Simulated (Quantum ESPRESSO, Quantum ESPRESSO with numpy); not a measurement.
# BP: |S| of holes against n = N_ionised, fitted and tested on a withheld row

System: BP, 1 B and 1 P in the cell, space group F-43m. Cell as run: a = 3.209, b = 3.209, c = 3.209 Å, angles 60.0, 60.0, 60.0°, 2 atoms. From the study “What limits the mobility in BP”.

Method: DFT LDA, scalar-relativistic, plane waves, GBRV ultrasoft pseudopotentials (Quantum ESPRESSO 7.5). Settings shared by all rows: cutoff 40 Ry, fixed occupations. Two models stand side by side: the polaron model dresses the carrier and counts polar modes alone, while the relaxation-time model keeps the bare mass and adds acoustic and impurity scattering, so their mobilities need not agree. Hellwarth's formula also reads low where kT is well under the phonon energy, by about 3kT/2ħω. These are closed-form models on parabolic, isotropic bands, good for trends. They leave out intervalley, optical deformation and piezoelectric scattering, so where polar coupling is weak the mobilities can be several times too high, for holes up to ten times. Semilocal functionals usually give gaps that are too small, and light masses that are too light along with them.

Parabolic valleys; elastic rates added, polar scattering with in-scattering (Rode's ladder).

Results; the value marked ? is withheld:

```
n = N_ionised (cm⁻³)  |S| of holes (μV/K)
            1.000e15                 1047
            1.000e16                    ?
            1.000e17                  699
            1.000e18                  537
            1.000e19                  342
            1.000e20                  139
```

**Question.** Choose a law, fit it, and give the withheld |S| of holes (n = N_ionised = 1.000e16 cm⁻³).

**Law.** For a non-degenerate semiconductor the Seebeck coefficient moves by (k/e) ln 10 = 198 μV/K for each decade of carriers, a straight line in log10 n. Only rows with |S| over 200 μV/K (a picked bound, near the onset of degeneracy) and past any maximum of |S| are used. In symbols, S = c0 + c1 log10 n, with |S| of holes in μV/K.

**Fit.** Least squares on 4 rows: the means are 17.25 for log10 n and 656.25 for the value; the sums about the means are Sxx = 8.75 and Sxy = -1529.25. So c1 = Sxy/Sxx = -174.77 and c0 = 656.25 − c1 × 17.25 = 3671.06.

```
n = N_ionised (cm⁻³)  log10 n  computed     fit  computed − fit
            1.000e15       15      1047  1049.5            -2.5
            1.000e17       17       699   700.0            -1.0
            1.000e18       18       537   525.2            11.8
            1.000e19       19       342   350.4            -8.4
```

The slope is -175 μV/K a decade, 88 % of the non-degenerate 198.

**Prediction.** At n = N_ionised = 1.000e16 cm⁻³, log10 n = 16, so the law predicts 874.7 μV/K. The computed value is 866 μV/K, 8.7 below the prediction (1.0 % of it). The row lies between fitted rows, so this is an interpolation. The miss is about equal to the rms residual of the fit, 7.4.

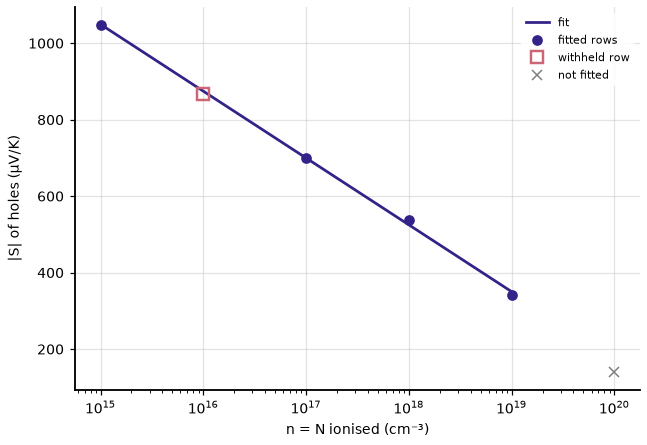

The rows, the fitted law and the withheld row.

Measured cost of this study's runs, whether or not they are used above (LDA, BP, 2 atoms, cutoff 40 Ry), on shared hosts:

| program | run | k-mesh | dense mesh | hardware | runs | wall time |
| --- | --- | --- | --- | --- | --- | --- |
| Quantum ESPRESSO's pw.x | SCF | 6×6×6 | – | 4 MPI ranks of Intel Xeon Platinum 8375C at 2.90GHz (Ice Lake) | 1 | 1.5 s |
| Quantum ESPRESSO's pw.x | SCF | 10×10×10 | – | 4 MPI ranks of Intel Xeon Platinum 8375C at 2.90GHz (Ice Lake) | 1 | 2.4 s |
| Quantum ESPRESSO's pw.x | states at fixed density | 22×22×22 | 22×22×22 | 4 MPI ranks of Intel Xeon Platinum 8375C at 2.90GHz (Ice Lake) | 1 | 12 s |
| Quantum ESPRESSO's pw.x | bands at fixed density | – | – | 4 MPI ranks of Intel Xeon Platinum 8375C at 2.90GHz (Ice Lake) | 10 | 1.3 to 4.4 s each |
| Quantum ESPRESSO's pw.x | SCF | 8×8×8 | – | 4 MPI ranks of Intel Xeon Platinum 8375C at 2.90GHz (Ice Lake) | 4 | 1.9 to 2.5 s each |
| Quantum ESPRESSO's pw.x | relaxation of atoms | 8×8×8 | – | 4 MPI ranks of Intel Xeon Platinum 8375C at 2.90GHz (Ice Lake) | 2 | 4.3 to 4.5 s each |
| Quantum ESPRESSO's ph.x | phonons by linear response | 10×10×10 | – | 4 MPI ranks of Intel Xeon Platinum 8375C at 2.90GHz (Ice Lake) | 1 | 11 s |
| Quantum ESPRESSO's dynmat.x | zone-centre modes, IR and Raman | 10×10×10 | – | 1 thread of Intel Xeon Platinum 8375C at 2.90GHz (Ice Lake) | 2 | 0.56 s each |

Each time is that of one step. Some steps read the files of earlier runs, which need not all be listed here.

[Launcher and loader lines and one remark on files are left out of these logs.]

[Logs are printed without paths, hosts, clocks, repeated set-up lines and the standing remarks that a program may print on its own settings, such as how far it seeks lower states.]

[Hosts, paths, dates, database ids (printed as entryN), source tags and the programs' standing remarks are cut or masked in the printed files.]
